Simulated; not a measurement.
# GaAs (F-43m): given cell or relaxed cell?

How far does the choice of cell move the gap? The case is GaAs (F-43m).

Method: PBE, HSE06 and G0W0, plane waves, PAW.

**The experiments to reproduce.**

- Gap 1.51 eV: band-edge emission energy from PL (direct gap at Gamma); photoluminescence, 633 nm excitation; 77 K; bulk crystal (MBE GaAs matrix around a thin InAs wetting layer on semi-insulating GaAs (100)) (“Photoluminescence of InAs/GaAs quantum dots under direct two-photon excitation”, 2020, pmc:7331710).

- Gap 1.412 ± 0.01 eV: direct gap E0 at Gamma from ellipsometry; variable-angle spectroscopic ellipsometry, parametric critical-point fit; 300 K; bulk crystal (semi-insulating GaAs(001) reference substrate with native oxide) (“Evidence of valence band perturbations in GaAsN/GaAs(001): A combined variable-angle spectroscopic ellipsometry and modulated photoreflectance investigation”, 2008, arxiv:0805.2212).

- Gap 1.418 ± 0.005 eV: direct gap E0 at Gamma from PR; modulated photoreflectance, low-field lineshape fit; 300 K; bulk crystal (semi-insulating GaAs(001) reference substrate) (“Evidence of valence band perturbations in GaAsN/GaAs(001): A combined variable-angle spectroscopic ellipsometry and modulated photoreflectance investigation”, 2008, arxiv:0805.2212).

- Gap 1.42 eV: fundamental direct gap E0 at Gamma, seen as sharp points in Psi and Delta; spectroscopic ellipsometry; 300 K; bulk crystal (semi-insulating GaAs (100) substrate) (“Ellipsometric study of the Electronic Structure of GaMnAs and LT-GaAs”, 2004, arxiv:cond-mat/0404304).

Most raw output is cut from this account.

### 1. Set-up

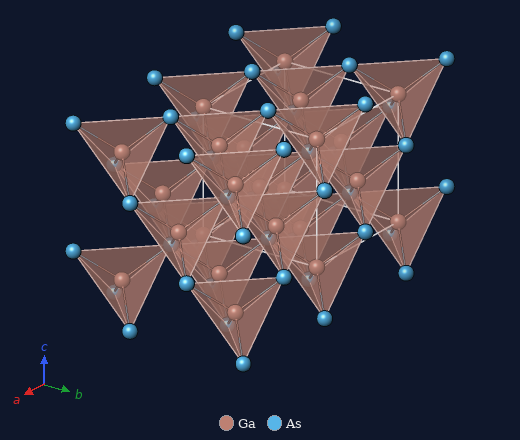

Start, viewed from a free direction; gallium pink, arsenic blue. 2×1×1 cells are drawn. This picture shows the conventional cell, with its axes. Some periodic images of atoms are drawn too.

The cell and positions come from the Crystallography Open Database and are kept as given unless a step says otherwise. The default PAW set here is soft_1. Its files were made with PBE.

### 2. PBE bands at the given cell

Levels along a band path, at the cheap level, show where the edges lie and whether the meshes to come will hold them.

This step: DFT, PBE, plane waves, PAW.

input.yaml

```yaml
crystal:
  lattice:
    - [0.0, 2.82685, 2.82685]
    - [2.82685, 0.0, 2.82685]
    - [2.82685, 2.82685, 0.0]
  atoms:
    - { symbol: Ga, position: [0.0, 0.0, 0.0] }
    - { symbol: As, position: [0.25, 0.25, 0.25] }
kpoints:
  mp_grid: { grid: [8, 8, 8] }
  band_path:
    path:
      - [[0.0, 0.0, 0.0], [-0.5, -0.5, 0.0], [-0.375, -0.375, 0.25]]
      - [[-0.375, 0.0, 0.375], [0.0, 0.0, 0.0], [0.0, 0.0, 0.5], [-0.5, -0.25, 0.25], [-0.5, -0.5, 0.0]]
    npoints: 10
hamiltonian:
  xc: pbe
  pseudopotentials: { kind: paw, paw: { folder: "./paw" } }
scf:
  occupations: { method: fermi_dirac, width: 0.02 }
  n_extra_bands: 4
output:
  eigenvalues: true
  write_density: true
  write_potential: true
  elf: true
  volumetric_format: npy
```

Command:

```
$ dft run input.yaml --threads 3 --pin off --max-ram 92160MiB --backend cuda --events-out ev --progress --plain --runs-dir out --devices 1 --max-vram 13GiB
```

It took 2.7 s on 1 × NVIDIA H100 80GB HBM3 (shared by 6 runs) with 3 threads of AMD EPYC 7R13 (Zen 3), shared host; peak memory 0.92 GiB; 2.1 s of CPU time.

Numbers from this step:

| Property | Result |
| --- | --- |
| filled bands | 14 |
| gap | 0.5181 eV |
| valence top at | Γ |
| conduction bottom at | Γ |
| least direct gap | 0.5181 eV |

The gap is direct, at Γ.

### 3. The relaxed cell

Cell and ions were relaxed with PBE; that run is not shown. It left this cell:

Symmetry: F-43m, No. 216, cubic system. The conventional cell has a = 5.744 Å, b = 5.744 Å, c = 5.744 Å, α = 90.00°, β = 90.00°, γ = 90.00°. Nearest to Ga lie 4 As at 2.49 Å. Nearest to As lie 4 Ga at 2.49 Å. Farther neighbours are not listed.

### 4. PBE at the relaxed cell

The cell differs from the one that the last finished run ended in (a 3.998 → 4.062 Å, b 3.998 → 4.062 Å, c 3.998 → 4.062 Å).

input.yaml, the sections that differ from step 2:

```yaml
crystal:
  lattice:
    - [0.0, 2.8722361193, 2.8722361193]
    - [2.8722361193, 0.0, 2.8722361193]
    - [2.8722361193, 2.8722361193, 0.0]
  atoms:
    - { symbol: Ga, position: [0.0, 0.0, 0.0] }
    - { symbol: As, position: [0.25, 0.25, 0.25] }
output:
  eigenvalues: true
# kpoints, hamiltonian, scf: as in step 2
```

Elapsed: 15 s, on 1 × NVIDIA H100 80GB HBM3 (shared by 6 runs) with 3 threads; peak memory 0.88 GiB; 2.5 s of CPU time.

This step gave:

```yaml
gap: 0.1658 eV
valence_top_at: Γ
conduction_bottom_at: Γ
least_direct_gap: 0.1658 eV
```

The gap is direct, at Γ.

### 5. HSE06 at the relaxed cell

HSE06 mixes in a quarter of exact exchange at short range. Exchange couples all pairs of k points, which makes a full band path dear, so levels are read on the mesh and at chosen points.

This step: DFT, HSE06, plane waves, PAW.

input.yaml, the sections that differ from step 4:

```yaml
kpoints:
  mp_grid: { grid: [4, 4, 4] }
  band_path:
    path:
      - [0.0, 0.0, 0.0]
      - [-0.5, -0.5, 0.0]
      - [-0.375, -0.375, 0.25]
      - [-0.375, 0.0, 0.375]
      - [0.0, 0.0, 0.5]
      - [-0.5, -0.25, 0.25]
    npoints: 1
hamiltonian:
  xc: hse06
  pseudopotentials: { kind: paw, paw: { folder: "./paw" } }
scf:
  occupations: { method: fixed }
  n_extra_bands: 4
# crystal, output: as in step 4
```

Elapsed: 24 s, on 1 × NVIDIA H100 80GB HBM3 (shared by 6 runs) with 3 threads; peak memory 1 GiB.

Numbers from this step:

- gap: 1.072 eV
- valence top at: Γ
- conduction bottom at: Γ
- least direct gap: 1.072 eV

The gap stands +0.91 eV against PBE.

### 6. G0W0 at the relaxed cell

Now the one-shot GW correction: screening in the RPA, then the self-energy of the levels asked for.

This step: G0W0 on PBE, plane waves, PAW.

input.yaml

```yaml
crystal:
  lattice:
    - [0.0, 2.8722361193, 2.8722361193]
    - [2.8722361193, 0.0, 2.8722361193]
    - [2.8722361193, 2.8722361193, 0.0]
  atoms:
    - { symbol: Ga, position: [0.0, 0.0, 0.0] }
    - { symbol: As, position: [0.25, 0.25, 0.25] }
kpoints:
  mp_grid: { grid: [6, 6, 6] }
hamiltonian:
  xc: pbe
  pseudopotentials: { kind: paw, paw: { folder: "./paw" } }
scf:
  occupations: { method: fixed }
gw:
  n_empty_bands: 141
  ecut_chi: 120
  qp_bands: [v2, c2]
  qp_kpoints: band_edges
  screening: { model: contour_deformation }
```

The job ended after 25 s (1 × NVIDIA H100 80GB HBM3 (shared by 6 runs) with 3 threads; peak memory 1.2 GiB).

Numbers from this step:

- bands summed: 155
- RPA ε∞ on this mesh (eigenvalues): 984.1, 984.1, 984.1
- plane waves in the screening matrix: 137
- G0W0 gap on the mesh: 0.8733 eV
- k of the valence top: 0, 0, 0
- k of the conduction bottom: 0, 0, 0
- starting gap on the mesh: 0.1633 eV
- least direct G0W0 gap on the computed points: 0.8733 eV

The gap on the mesh goes from 0.16 eV to 0.87 eV, a correction of +0.71 eV. Between the two edge states, bare exchange in place of the xc potential would open the gap by 5.26 eV, and correlation takes back 4.55 eV.

### 7. G0W0 at the given cell

input.yaml, the sections that differ from step 6:

```yaml
crystal:
  lattice:
    - [0.0, 2.82685, 2.82685]
    - [2.82685, 0.0, 2.82685]
    - [2.82685, 2.82685, 0.0]
  atoms:
    - { symbol: Ga, position: [0.0, 0.0, 0.0] }
    - { symbol: As, position: [0.25, 0.25, 0.25] }
gw:
  n_empty_bands: 134
  ecut_chi: 120
  qp_bands: [v2, c2]
  qp_kpoints: band_edges
  screening: { model: contour_deformation }
# kpoints, hamiltonian, scf: as in step 6
```

It took 22 s on 1 × NVIDIA H100 80GB HBM3 (shared by 6 runs) with 3 threads; peak memory 1.1 GiB.

Numbers from this step:

- bands summed: 148
- RPA ε∞ on this mesh (eigenvalues): 50.11, 50.11, 50.11
- plane waves in the screening matrix: 137
- G0W0 gap on the mesh: 1.285 eV
- k of the valence top: 0, 0, 0
- k of the conduction bottom: 0, 0, 0
- starting gap on the mesh: 0.5160 eV
- least direct G0W0 gap on the computed points: 1.285 eV

The gap on the mesh goes from 0.52 eV to 1.28 eV, a correction of +0.77 eV. Between the two edge states, bare exchange in place of the xc potential would open the gap by 5.55 eV, and correlation takes back 4.78 eV.

### 8. Together

G0W0 rows are gaps on the mesh, lowered by the amount that the mesh misses the start's edges, a rough step that assumes the same correction there.

```csv
level,given cell (eV),relaxed cell (eV),change (eV)
PBE,0.52,0.17,−0.35
HSE06,-,1.07,-
G0W0@PBE,1.28,0.87,−0.41
```

### 9. What came out

| Item | Value |
| --- | --- |
| volume change | +4.9 % |
| PBE, given cell | 0.52 eV |
| PBE, relaxed cell | 0.17 eV |
| HSE06, relaxed cell | 1.07 eV |
| G0W0@PBE, relaxed cell | 0.87 eV |
| G0W0@PBE, given cell | 1.28 eV |
| known limits | not at the basis limit; mesh may overstate the screening; no spin-orbit coupling; coarse k mesh |

What this shows: Relaxation changes the volume by +4.9 % and the gap by −0.35 eV (PBE) and −0.41 eV (G0W0@PBE). Bands and cutoff are finite, so the gap is not at the basis limit. The miss can reach some tenths of an eV and take either sign; the mesh is an error of its own. The 6×6×6 mesh is coarse for this cell (its supercell is 24 Å along the shortest edge). The RPA ε∞ on it, from the PBE start, is 50.11; such meshes misread the long-range screening, most where the gap is narrow. The RPA ε∞ on this mesh reaches over 25; with a narrow direct gap a coarse mesh can overstate it, and the correction is then too small. The many-body steps are scalar-relativistic: spin-orbit coupling is not in them.

[Paths, hosts, dates, memory and timing lines, banners, echoed tables and standing remarks are left out of the program output.]

[Logs are printed without paths, hosts, clocks, repeated set-up lines and the standing remarks that a program may print on its own settings, such as how far it seeks lower states.]

[Runs of the session that timed out or met a known fault of the program may be left out.]

[Cells called generated may have been cut or substituted from an entry of the Crystallography Open Database or the Materials Project.]

[Hosts, paths, dates, database ids (printed as entryN), source tags and the programs' standing remarks are cut or masked in the printed files.]
